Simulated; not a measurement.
# Ga3Sb: geometry relaxation (part 1 of 2)

The run: geometry relaxation of Ga3Sb (I4/mmm, 4 atoms in the cell). Method and program: DFT PBEsol+D3(BJ), scalar-relativistic, plane waves, PAW, PAW set soft_1, no spin polarisation.

The structure derives from a Materials Project entry.

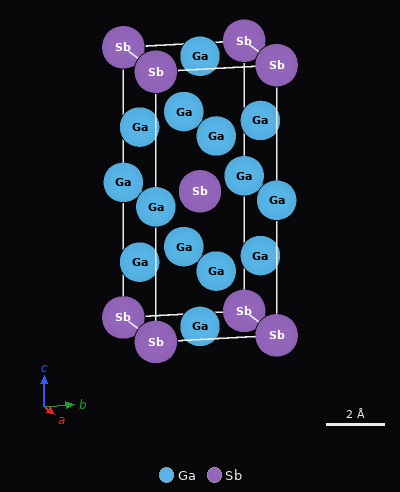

*The starting structure (spheres-only view of the cell 2 times as large as that of the calculation, set on its symmetry axes, seen slightly off an axis).*

## Input
```yaml
crystal:
  lattice:
    - [-2.158799, 2.158799, 4.760484]
    - [2.158799, -2.158799, 4.760484]
    - [2.158799, 2.158799, -4.760484]
  atoms:
    - { symbol: Ga, position: [0.75, 0.25, 0.5] }
    - { symbol: Ga, position: [0.25, 0.75, 0.5] }
    - { symbol: Ga, position: [0.5, 0.5, 0.0] }
    - { symbol: Sb, position: [0.0, 0.0, 0.0] }
basis:
  ecutwfc: 420
kpoints:
  mp_grid: { grid: [14, 14, 14] }
hamiltonian:
  xc: pbesol
  pseudopotentials: { kind: paw, paw: { folder: soft_1 } }
  dispersion: d3bj
scf:
  occupations: { method: gaussian, width: 0.1 }
output:
  forces: true
  stress: true
  eigenvalues: true
  write_density: true
  write_potential: true
  elf: true
  volumetric_format: npy
relax:
  adjacent_minimum: "off"
  f_tol: 0.005
  max_steps: 80
  cell: { stress_tol: 0.05 }
```

Command:
```bash
dft run input.yaml --threads 2 --pin off --max-ram 4096MiB --backend cpu --events-out ev --progress --plain --runs-dir out
```

## Output
```
Warning: [file] the record states the generating functional pbe (its physics header spells it `PBE`), which answers neither for hamiltonian.xc's functional nor for the pbesol family's — results may be inconsistent (PPs are generated against a specific XC)
Warning: [file] the record states the generating functional pbe (its physics header spells it `PBE`), which answers neither for hamiltonian.xc's functional nor for the pbesol family's — results may be inconsistent (PPs are generated against a specific XC)
Engine: dft, aarch64-unknown-linux-gnu
Pseudopotentials: kind: paw
Pseudopotential: Ga, paw, valence charge 13, recommended cutoff 420 eV (normal), [file]
Pseudopotential: Sb, paw, valence charge 15, recommended cutoff 420 eV (normal), [file]
Functional definition: PBEsol
  exchange = pbesol_x
  correlation = pbesol_c
Crystal: 4 atoms, lattice volume = 88.743 Å³
Basis set: ecut = 420 eV, 1743 PW (Γ), exchange–correlation on 80×80×80 points (8 copies of the dense FFT grid, shifted against one another)
Bands: 33, of which v1, the nominal top of the filled ones, is band 27 counted from 1 (26 counted from 0)
Symmetry: 16 space group operations
Space group: I4/mmm (ITA 139), of the structure as read, at distance tolerance 4.5e-5 Å
k-points: 244 of 2744
Non-local potential: Ga, projectors of the file, l = 0: 2, l = 1: 2, l = 2: 3, l = 3: 1
Non-local potential: Sb, projectors of the file, l = 0: 2, l = 1: 2, l = 2: 2, l = 3: 1
PAW form: soft (Blöchl's): semilocal exchange-correlation on the pseudo side does not see the compensation charge
PAW frozen core: Ga, regenerated for the run's functional, and the local potential with it (the file was generated under x = pbe(κ = 0.804, μ = 0.2195149727645171), c = pbe(β = 0.06672455060314922))
PAW frozen core: Sb, regenerated for the run's functional, and the local potential with it (the file was generated under x = pbe(κ = 0.804, μ = 0.2195149727645171), c = pbe(β = 0.06672455060314922))
PAW one-centre angular grid: Ga, 590 points (default); XC on 64 Gauss nodes
PAW one-centre angular grid: Sb, 590 points (default); XC on 64 Gauss nodes
Initial density: superposition of atomic densities (chi_scale 0.1, normalization cell, long waves kept (reshape's long-wave potential 0.00 eV rms))
Initial wavefunctions: pseudopotential atomic-orbital guess
Functional: x = pbesol(κ = 0.804, μ = 0.12345679012345678), c = pbesol(β = 0.046)
SCF iter   1: F=—  HF=-17638.928360 eV  |F-HF|=—  |Δ(HF+E_count)|=         —  Δρ=2.04e-2  dr2=6.41e-1  ethr=3.10e-3  ⟨swp⟩=6.4  Hψ=33269  notcnv=0  defer=5
preconditioner: auto → Kerker (q_TF=auto, 2.512 Å⁻¹)  [metal: Δε(μ)=0.006 eV  Ē_g=17.396 eV  σ=0.100 eV  W_gap=0.04  n_scr=30 (ndim 8)  ℏωp=29.0 eV  f_vac=0.000  D(μ)=1.95/eV (n_scr^D=10)]
SCF iter   2: F=—  HF=-17638.784322 eV  |F-HF|=—  |Δ(HF+E_count)|=   1.44e-1  Δρ=1.27e-2  dr2=2.35e-1  ethr=1.19e-3  ⟨swp⟩=2.0  Hψ=11109  notcnv=0  defer=294
SCF iter   3: F=—  HF=-17638.715683 eV  |F-HF|=—  |Δ(HF+E_count)|=   6.86e-2  Δρ=2.19e-3  dr2=5.44e-3  ethr=4.36e-4  ⟨swp⟩=2.1  Hψ=10604  notcnv=0  defer=294
SCF iter   4: F=—  HF=-17638.713605 eV  |F-HF|=—  |Δ(HF+E_count)|=   2.08e-3  Δρ=8.22e-4  dr2=4.64e-4  ethr=1.01e-5  ⟨swp⟩=2.0  Hψ=13714  notcnv=0  defer=292
SCF iter   5: F=—  HF=-17638.713264 eV  |F-HF|=—  |Δ(HF+E_count)|=   3.41e-4  Δρ=4.57e-4  dr2=2.27e-4  ethr=8.60e-7  ⟨swp⟩=2.0  Hψ=13122  notcnv=0  defer=292
SCF iter   6: F=—  HF=-17638.713231 eV  |F-HF|=—  |Δ(HF+E_count)|=   3.38e-5  Δρ=1.10e-4  dr2=1.63e-5  ethr=4.19e-7  ⟨swp⟩=2.5  Hψ=11102  notcnv=0  defer=292
SCF iter   7: F=—  HF=-17638.713227 eV  |F-HF|=—  |Δ(HF+E_count)|=   3.91e-6  Δρ=2.81e-5  dr2=1.17e-6  ethr=3.01e-8  ⟨swp⟩=2.1  Hψ=13031  notcnv=0  defer=292
SCF iter   8: F=—  HF=-17638.713227 eV  |F-HF|=—  |Δ(HF+E_count)|=   1.04e-7  Δρ=2.08e-5  dr2=2.79e-7  ethr=2.17e-9  ⟨swp⟩=2.0  Hψ=13145  notcnv=0  defer=292
SCF iter   9: F=-17638.713226 eV  HF=-17638.713226 eV  |F-HF|=4.83e-8  |Δ(HF+E_count)|=   3.53e-7  Δρ=5.28e-6  dr2=5.65e-8  ethr=1.85e-10  ⟨swp⟩=14.3  Hψ=71996  notcnv=0
SCF 1 converged in 9 iterations: F = -17638.713226 eV  dr2 = 5.65e-8
  greatest PAW one-centre occupation: 0.996 electrons in one spin orbital (limit 2), on the Sb atom at site 3 (counted from 0), in its partial waves of l = 2
relax step   1: F+E_penalty+E_count = -17638.71322624 eV  Δ(F+E_penalty+E_count) = +0.000e0 eV  max|allowed force component| = 2.168e-18 eV/Å  Δτ_max = 0.0000 Å  P = -5.924 GPa  Ω = 88.743 Å³  (9 SCF iters, dr2 threshold 1.00e-7 eV, accepted)
Crystal: 4 atoms, lattice volume = 77.633 Å³
Basis set: ecut = 420 eV, 1515 PW (Γ), exchange–correlation on 80×80×80 points (8 copies of the dense FFT grid, shifted against one another)
Initial density: handed on by an earlier stage of this run
Initial wavefunctions: those handed on with the density
iter 1 solved again at ethr=4.27e-5 eV; its pass at ethr=3.10e-3 eV (dr2=2.30e-2 eV) is discarded
SCF iter   1: F=—  HF=-17638.935176 eV  |F-HF|=—  |Δ(HF+E_count)|=         —  Δρ=3.87e-3  dr2=2.35e-2  ethr=4.27e-5  ⟨swp⟩=1.6  Hψ=45657  notcnv=0
preconditioner: auto → Kerker (q_TF=auto, 2.568 Å⁻¹)  [metal: Δε(μ)=0.005 eV  Ē_g=18.111 eV  σ=0.100 eV  W_gap=0.03  n_scr=22 (ndim 8)  ℏωp=31.0 eV  f_vac=0.000  D(μ)=1.56/eV (n_scr^D=10)]
SCF iter   2: F=—  HF=-17638.932090 eV  |F-HF|=—  |Δ(HF+E_count)|=   3.09e-3  Δρ=2.61e-3  dr2=1.04e-2  ethr=4.27e-5  ⟨swp⟩=1.0  Hψ=8052  notcnv=0
SCF iter   3: F=—  HF=-17638.929802 eV  |F-HF|=—  |Δ(HF+E_count)|=   2.29e-3  Δρ=6.12e-4  dr2=2.24e-4  ethr=1.93e-5  ⟨swp⟩=2.1  Hψ=10069  notcnv=0
SCF iter   4: F=—  HF=-17638.929564 eV  |F-HF|=—  |Δ(HF+E_count)|=   2.38e-4  Δρ=2.03e-4  dr2=3.82e-5  ethr=4.15e-7  ⟨swp⟩=2.0  Hψ=13700  notcnv=0
SCF iter   5: F=—  HF=-17638.929574 eV  |F-HF|=—  |Δ(HF+E_count)|=   9.92e-6  Δρ=8.75e-5  dr2=9.48e-6  ethr=7.08e-8  ⟨swp⟩=2.1  Hψ=13553  notcnv=0
SCF iter   6: F=-17638.929572 eV  HF=-17638.929572 eV  |F-HF|=1.18e-7  |Δ(HF+E_count)|=   1.74e-6  Δρ=1.61e-5  dr2=3.09e-7  ethr=7.41e-10  ⟨swp⟩=9.0  Hψ=63603  notcnv=0
SCF 2 converged in 6 iterations: F = -17638.929572 eV  dr2 = 3.09e-7
relax step   2: F+E_penalty+E_count = -17638.92957170 eV  Δ(F+E_penalty+E_count) = -2.163e-1 eV  max|allowed force component| = 6.505e-19 eV/Å  Δτ_max = 0.0000 Å  P = +0.677 GPa  Ω = 77.633 Å³  energy of the carried Pulay correction = +2.219e-3 eV  (6 SCF iters, dr2 threshold 4.00e-7 eV, accepted)
Crystal: 4 atoms, lattice volume = 78.616 Å³
Basis set: ecut = 420 eV, 1523 PW (Γ), exchange–correlation on 80×80×80 points (8 copies of the dense FFT grid, shifted against one another)
iter 1 solved again at ethr=2.65e-7 eV; its pass at ethr=3.10e-3 eV (dr2=1.43e-4 eV) is discarded
SCF iter   1: F=—  HF=-17638.931553 eV  |F-HF|=—  |Δ(HF+E_count)|=         —  Δρ=4.25e-4  dr2=2.39e-4  ethr=2.65e-7  ⟨swp⟩=3.0  Hψ=46393  notcnv=0
preconditioner: auto → Kerker (q_TF=auto, 2.563 Å⁻¹)  [metal: Δε(μ)=0.003 eV  Ē_g=18.115 eV  σ=0.100 eV  W_gap=0.01  n_scr=22 (ndim 8)  ℏωp=30.8 eV  f_vac=0.000  D(μ)=1.62/eV (n_scr^D=10)]
SCF iter   2: F=—  HF=-17638.931526 eV  |F-HF|=—  |Δ(HF+E_count)|=   2.71e-5  Δρ=2.81e-4  dr2=1.02e-4  ethr=2.65e-7  ⟨swp⟩=1.2  Hψ=8091  notcnv=0
SCF iter   3: F=—  HF=-17638.931507 eV  |F-HF|=—  |Δ(HF+E_count)|=   1.87e-5  Δρ=6.46e-5  dr2=2.72e-6  ethr=1.90e-7  ⟨swp⟩=2.5  Hψ=12138  notcnv=0
SCF iter   4: F=-17638.931504 eV  HF=-17638.931504 eV  |F-HF|=9.00e-8  |Δ(HF+E_count)|=   2.76e-6  Δρ=2.03e-5  dr2=3.90e-7  ethr=7.41e-10  ⟨swp⟩=12.0  Hψ=79930  notcnv=0
SCF 3 converged in 4 iterations: F = -17638.931504 eV  dr2 = 3.90e-7
relax step   3: F+E_penalty+E_count = -17638.93150400 eV  Δ(F+E_penalty+E_count) = -1.932e-3 eV  max|allowed force component| = 6.505e-19 eV/Å  Δτ_max = 0.0000 Å  P = -0.151 GPa  Ω = 78.616 Å³  energy of the carried Pulay correction = +2.002e-3 eV  (4 SCF iters, dr2 threshold 4.00e-7 eV, accepted)
Crystal: 4 atoms, lattice volume = 78.528 Å³
iter 1 solved again at ethr=3.53e-8 eV; its pass at ethr=3.10e-3 eV (dr2=1.91e-5 eV) is discarded
SCF iter   1: F=—  HF=-17638.932159 eV  |F-HF|=—  |Δ(HF+E_count)|=         —  Δρ=1.58e-4  dr2=1.77e-5  ethr=3.53e-8  ⟨swp⟩=3.0  Hψ=45082  notcnv=0
preconditioner: auto → Kerker (q_TF=auto, 2.563 Å⁻¹)  [metal: Δε(μ)=0.004 eV  Ē_g=18.114 eV  σ=0.100 eV  W_gap=0.02  n_scr=22 (ndim 8)  ℏωp=30.8 eV  f_vac=0.000  D(μ)=1.59/eV (n_scr^D=10)]
SCF iter   2: F=—  HF=-17638.932158 eV  |F-HF|=—  |Δ(HF+E_count)|=   8.88e-7  Δρ=1.05e-4  dr2=8.25e-6  ethr=3.28e-8  ⟨swp⟩=1.0  Hψ=8052  notcnv=0
SCF iter   3: F=—  HF=-17638.932157 eV  |F-HF|=—  |Δ(HF+E_count)|=   1.16e-6  Δρ=2.05e-5  dr2=1.79e-7  ethr=7.41e-10  ⟨swp⟩=8.3  Hψ=64300  notcnv=0
SCF iter   4: F=-17638.932156 eV  HF=-17638.932156 eV  |F-HF|=2.35e-9  |Δ(HF+E_count)|=   2.05e-7  Δρ=8.35e-6  dr2=3.58e-8  ethr=3.32e-10  ⟨swp⟩=9.9  Hψ=66835  notcnv=0
SCF 4 converged in 4 iterations: F = -17638.932156 eV  dr2 = 3.58e-8
  Residual-converged pass: ⟨swp⟩=1.0  Hψ=9031  notcnv=0  max |occ|·‖R‖ = 7.1e-9 eV (tolerance 1.0e-8 eV)  dr2=3.58e-8  dr2_onsite=1.87e-8  max |Δocc| = 6.1e-11
relax step   4: F+E_penalty+E_count = -17638.93215641 eV  Δ(F+E_penalty+E_count) = -6.524e-4 eV  max|allowed force component| = 1.084e-18 eV/Å  Δτ_max = 0.0000 Å  P = -0.078 GPa  Ω = 78.528 Å³  energy of the carried Pulay correction = +2.020e-3 eV  (4 SCF iters, dr2 threshold 4.00e-7 eV, accepted)
Crystal: 4 atoms, lattice volume = 78.435 Å³
iter 1 solved again at ethr=8.70e-7 eV; its pass at ethr=3.10e-3 eV (dr2=4.70e-4 eV) is discarded
SCF iter   1: F=—  HF=-17638.932637 eV  |F-HF|=—  |Δ(HF+E_count)|=         —  Δρ=8.19e-4  dr2=4.02e-4  ethr=8.70e-7  ⟨swp⟩=3.1  Hψ=51436  notcnv=0
preconditioner: auto → Kerker (q_TF=auto, 2.564 Å⁻¹)  [metal: Δε(μ)=0.007 eV  Ē_g=18.115 eV  σ=0.100 eV  W_gap=0.04  n_scr=22 (ndim 8)  ℏωp=30.8 eV  f_vac=0.000  D(μ)=1.69/eV (n_scr^D=10)]
SCF iter   2: F=—  HF=-17638.932610 eV  |F-HF|=—  |Δ(HF+E_count)|=   2.73e-5  Δρ=5.43e-4  dr2=1.81e-4  ethr=7.45e-7  ⟨swp⟩=1.0  Hψ=8052  notcnv=0
SCF iter   3: F=—  HF=-17638.932599 eV  |F-HF|=—  |Δ(HF+E_count)|=   1.11e-5  Δρ=1.48e-4  dr2=1.27e-5  ethr=3.36e-7  ⟨swp⟩=2.0  Hψ=12006  notcnv=0
SCF iter   4: F=—  HF=-17638.932586 eV  |F-HF|=—  |Δ(HF+E_count)|=   1.30e-5  Δρ=4.86e-5  dr2=9.64e-7  ethr=2.34e-8  ⟨swp⟩=2.0  Hψ=13435  notcnv=0
SCF iter   5: F=-17638.932586 eV  HF=-17638.932586 eV  |F-HF|=3.01e-8  |Δ(HF+E_count)|=   7.00e-8  Δρ=7.09e-6  dr2=5.43e-8  ethr=4.28e-10  ⟨swp⟩=11.7  Hψ=69072  notcnv=0
SCF 5 converged in 5 iterations: F = -17638.932586 eV  dr2 = 5.43e-8
relax step   5: F+E_penalty+E_count = -17638.93258556 eV  Δ(F+E_penalty+E_count) = -4.292e-4 eV  max|allowed force component| = 1.735e-18 eV/Å  Δτ_max = 0.0000 Å  P = +0.011 GPa  Ω = 78.435 Å³  energy of the carried Pulay correction = +2.038e-3 eV  (5 SCF iters, dr2 threshold 2.31e-7 eV, accepted)
Crystal: 4 atoms, lattice volume = 78.448 Å³
iter 1 solved again at ethr=9.70e-8 eV; its pass at ethr=3.10e-3 eV (dr2=5.24e-5 eV) is discarded
SCF iter   1: F=—  HF=-17638.932984 eV  |F-HF|=—  |Δ(HF+E_count)|=         —  Δρ=2.50e-4  dr2=3.84e-5  ethr=9.70e-8  ⟨swp⟩=3.0  Hψ=46027  notcnv=0
preconditioner: auto → Kerker (q_TF=auto, 2.564 Å⁻¹)  [metal: Δε(μ)=0.004 eV  Ē_g=18.115 eV  σ=0.100 eV  W_gap=0.03  n_scr=22 (ndim 8)  ℏωp=30.8 eV  f_vac=0.000  D(μ)=1.57/eV (n_scr^D=10)]
SCF iter   2: F=—  HF=-17638.932981 eV  |F-HF|=—  |Δ(HF+E_count)|=   3.42e-6  Δρ=1.65e-4  dr2=1.67e-5  ethr=7.11e-8  ⟨swp⟩=1.0  Hψ=8052  notcnv=0
SCF iter   3: F=—  HF=-17638.932980 eV  |F-HF|=—  |Δ(HF+E_count)|=   7.01e-7  Δρ=4.97e-5  dr2=1.55e-6  ethr=3.09e-8  ⟨swp⟩=2.0  Hψ=12199  notcnv=0
SCF iter   4: F=—  HF=-17638.932978 eV  |F-HF|=—  |Δ(HF+E_count)|=   1.54e-6  Δρ=1.54e-5  dr2=1.01e-7  ethr=2.87e-9  ⟨swp⟩=2.0  Hψ=13431  notcnv=0
SCF iter   5: F=-17638.932978 eV  HF=-17638.932978 eV  |F-HF|=5.14e-9  |Δ(HF+E_count)|=  8.08e-10  Δρ=2.30e-6  dr2=4.88e-9  ethr=8.41e-11  ⟨swp⟩=8.8  Hψ=55182  notcnv=0
SCF 6 converged in 5 iterations: F = -17638.932978 eV  dr2 = 4.88e-9
relax step   6: F+E_penalty+E_count = -17638.93297837 eV  Δ(F+E_penalty+E_count) = -3.928e-4 eV  max|allowed force component| = 1.301e-18 eV/Å  Δτ_max = 0.0000 Å  P = -0.007 GPa  Ω = 78.448 Å³  energy of the carried Pulay correction = +2.036e-3 eV  (5 SCF iters, dr2 threshold 4.54e-8 eV, accepted)
Crystal: 4 atoms, lattice volume = 78.429 Å³
iter 1 solved again at ethr=1.68e-7 eV; its pass at ethr=3.10e-3 eV (dr2=9.09e-5 eV) is discarded
SCF iter   1: F=—  HF=-17638.932837 eV  |F-HF|=—  |Δ(HF+E_count)|=         —  Δρ=3.58e-4  dr2=7.88e-5  ethr=1.68e-7  ⟨swp⟩=3.0  Hψ=46569  notcnv=0
preconditioner: auto → Kerker (q_TF=auto, 2.564 Å⁻¹)  [metal: Δε(μ)=0.010 eV  Ē_g=18.117 eV  σ=0.100 eV  W_gap=0.06  n_scr=22 (ndim 8)  ℏωp=30.8 eV  f_vac=0.000  D(μ)=1.54/eV (n_scr^D=10)]
SCF iter   2: F=—  HF=-17638.932831 eV  |F-HF|=—  |Δ(HF+E_count)|=   6.07e-6  Δρ=2.37e-4  dr2=3.55e-5  ethr=1.46e-7  ⟨swp⟩=1.0  Hψ=8052  notcnv=0
SCF iter   3: F=—  HF=-17638.932829 eV  |F-HF|=—  |Δ(HF+E_count)|=   2.71e-6  Δρ=5.56e-5  dr2=1.77e-6  ethr=6.57e-8  ⟨swp⟩=2.2  Hψ=12694  notcnv=0
SCF iter   4: F=—  HF=-17638.932826 eV  |F-HF|=—  |Δ(HF+E_count)|=   2.26e-6  Δρ=1.96e-5  dr2=1.90e-7  ethr=3.27e-9  ⟨swp⟩=2.0  Hψ=13433  notcnv=0
SCF iter   5: F=—  HF=-17638.932826 eV  |F-HF|=—  |Δ(HF+E_count)|=   6.52e-9  Δρ=4.15e-6  dr2=1.31e-8  ethr=3.53e-10  ⟨swp⟩=2.0  Hψ=13409  notcnv=0
SCF iter   6: F=-17638.932826 eV  HF=-17638.932826 eV  |F-HF|=1.88e-9  |Δ(HF+E_count)|=   1.47e-9  Δρ=1.39e-6  dr2=1.61e-9  ethr=2.04e-11  ⟨swp⟩=7.9  Hψ=49859  notcnv=0
SCF 7 converged in 6 iterations: F = -17638.932826 eV  dr2 = 1.61e-9
relax step   7: F+E_penalty+E_count = -17638.93282634 eV  Δ(F+E_penalty+E_count) = +1.520e-4 eV  max|allowed force component| = 8.674e-19 eV/Å  Δτ_max = 0.0000 Å  P = +0.006 GPa  Ω = 78.429 Å³  energy of the carried Pulay correction = +2.041e-3 eV  (6 SCF iters, dr2 threshold 1.10e-8 eV, rejected (line search))
Crystal: 4 atoms, lattice volume = 78.437 Å³
iter 1 solved again at ethr=7.29e-8 eV; its pass at ethr=3.10e-3 eV (dr2=3.94e-5 eV) is discarded
SCF iter   1: F=—  HF=-17638.933060 eV  |F-HF|=—  |Δ(HF+E_count)|=         —  Δρ=2.21e-4  dr2=2.95e-5  ethr=7.29e-8  ⟨swp⟩=3.0  Hψ=45562  notcnv=0
preconditioner: auto → Kerker (q_TF=auto, 2.564 Å⁻¹)  [metal: Δε(μ)=0.019 eV  Ē_g=18.116 eV  σ=0.100 eV  W_gap=0.10  n_scr=22 (ndim 8)  ℏωp=30.8 eV  f_vac=0.000  D(μ)=1.53/eV (n_scr^D=10)]
SCF iter   2: F=—  HF=-17638.933058 eV  |F-HF|=—  |Δ(HF+E_count)|=   2.09e-6  Δρ=1.47e-4  dr2=1.32e-5  ethr=5.46e-8  ⟨swp⟩=1.0  Hψ=8052  notcnv=0
SCF iter   3: F=—  HF=-17638.933058 eV  |F-HF|=—  |Δ(HF+E_count)|=   2.61e-7  Δρ=4.23e-5  dr2=1.03e-6  ethr=2.45e-8  ⟨swp⟩=2.0  Hψ=11721  notcnv=0
SCF iter   4: F=—  HF=-17638.933057 eV  |F-HF|=—  |Δ(HF+E_count)|=   1.30e-6  Δρ=1.35e-5  dr2=7.36e-8  ethr=1.91e-9  ⟨swp⟩=2.0  Hψ=13431  notcnv=0
SCF iter   5: F=—  HF=-17638.933057 eV  |F-HF|=—  |Δ(HF+E_count)|=   8.81e-9  Δρ=2.00e-6  dr2=4.02e-9  ethr=1.36e-10  ⟨swp⟩=2.1  Hψ=12582  notcnv=0
SCF iter   6: F=—  HF=-17638.933057 eV  |F-HF|=—  |Δ(HF+E_count)|=   1.11e-9  Δρ=9.43e-7  dr2=7.16e-10  ethr=7.44e-12  ⟨swp⟩=2.0  Hψ=13430  notcnv=0
SCF iter   7: F=—  HF=-17638.933057 eV  |F-HF|=—  |Δ(HF+E_count)|=  2.40e-10  Δρ=4.77e-7  dr2=2.45e-10  ethr=1.33e-12  ⟨swp⟩=2.0  Hψ=13405  notcnv=0
SCF iter   8: F=—  HF=-17638.933057 eV  |F-HF|=—  |Δ(HF+E_count)|=  1.13e-10  Δρ=2.14e-7  dr2=5.73e-11  ethr=1.00e-12  ⟨swp⟩=2.6  Hψ=13334  notcnv=0
SCF iter   9: F=-17638.933057 eV  HF=-17638.933057 eV  |F-HF|=0.00e0  |Δ(HF+E_count)|=  2.55e-11  Δρ=5.46e-8  dr2=4.44e-12  ethr=1.00e-12  ⟨swp⟩=6.1  Hψ=40920  notcnv=0
SCF 8 converged in 9 iterations: F = -17638.933057 eV  dr2 = 4.44e-12
relax step   8: F+E_penalty+E_count = -17638.93305654 eV  Δ(F+E_penalty+E_count) = -7.817e-5 eV  max|allowed force component| = 2.385e-18 eV/Å  Δτ_max = 0.0000 Å  P = -0.000 GPa  Ω = 78.437 Å³  energy of the carried Pulay correction = +2.039e-3 eV  (9 SCF iters, accepted)
Basis set: ecut = 420 eV, 1515 PW (Γ), exchange–correlation on 72×72×72 points (8 copies of the dense FFT grid, shifted against one another)
Initial wavefunctions: pseudopotential atomic-orbital guess (no wavefunctions were taken with the density)
iter 1 solved again at ethr=1.76e-7 eV; its pass at ethr=3.10e-3 eV (dr2=9.48e-5 eV) is discarded
SCF iter   1: F=—  HF=-17638.931009 eV  |F-HF|=—  |Δ(HF+E_count)|=         —  Δρ=1.66e-4  dr2=7.31e-6  ethr=1.76e-7  ⟨swp⟩=3.0  Hψ=55321  notcnv=0
SCF iter   2: F=—  HF=-17638.931007 eV  |F-HF|=—  |Δ(HF+E_count)|=   1.99e-6  Δρ=1.63e-4  dr2=8.92e-6  ethr=1.35e-8  ⟨swp⟩=2.0  Hψ=11911  notcnv=0
SCF iter   3: F=—  HF=-17638.931006 eV  |F-HF|=—  |Δ(HF+E_count)|=   5.45e-7  Δρ=2.71e-5  dr2=2.90e-7  ethr=1.35e-8  ⟨swp⟩=2.0  Hψ=12906  notcnv=0
SCF iter   4: F=—  HF=-17638.931006 eV  |F-HF|=—  |Δ(HF+E_count)|=   8.23e-7  Δρ=8.75e-6  dr2=4.90e-8  ethr=5.37e-10  ⟨swp⟩=2.0  Hψ=13429  notcnv=0
SCF iter   5: F=—  HF=-17638.931006 eV  |F-HF|=—  |Δ(HF+E_count)|=   1.10e-7  Δρ=2.60e-6  dr2=3.82e-9  ethr=9.08e-11  ⟨swp⟩=2.0  Hψ=13432  notcnv=0
SCF iter   6: F=—  HF=-17638.931006 eV  |F-HF|=—  |Δ(HF+E_count)|=   1.33e-9  Δρ=5.81e-7  dr2=2.74e-10  ethr=7.07e-12  ⟨swp⟩=2.0  Hψ=14640  notcnv=0
SCF iter   7: F=—  HF=-17638.931006 eV  |F-HF|=—  |Δ(HF+E_count)|=  2.18e-11  Δρ=3.18e-7  dr2=5.50e-11  ethr=1.00e-12  ⟨swp⟩=6.3  Hψ=41099  notcnv=0
SCF iter   8: F=-17638.931006 eV  HF=-17638.931006 eV  |F-HF|=1.09e-11  |Δ(HF+E_count)|=  7.64e-11  Δρ=1.07e-7  dr2=6.12e-12  ethr=1.00e-12  ⟨swp⟩=6.0  Hψ=39179  notcnv=0
SCF 9 converged in 8 iterations: F = -17638.931006 eV  dr2 = 6.12e-12
relax step   9: F+E_penalty+E_count = -17638.93100572 eV  Δ(F+E_penalty+E_count) = +2.051e-3 eV  max|allowed force component| = 1.084e-18 eV/Å  Δτ_max = 0.0000 Å  P = -0.005 GPa  Ω = 78.437 Å³  stress off target by 9.32e-3 GPa  SCF on the basis re-selected at this cell (its energy is not comparable with the rows above)  (8 SCF iters)
```

Time and hardware: the PBEsol+D3(BJ) cell relaxation behind this (4 atoms in its input) took 6.5 min of wall time on 2 threads of Arm Neoverse N1, with a peak memory of 0.77 GiB. The host was shared, so the time is rough. The program was a development build.
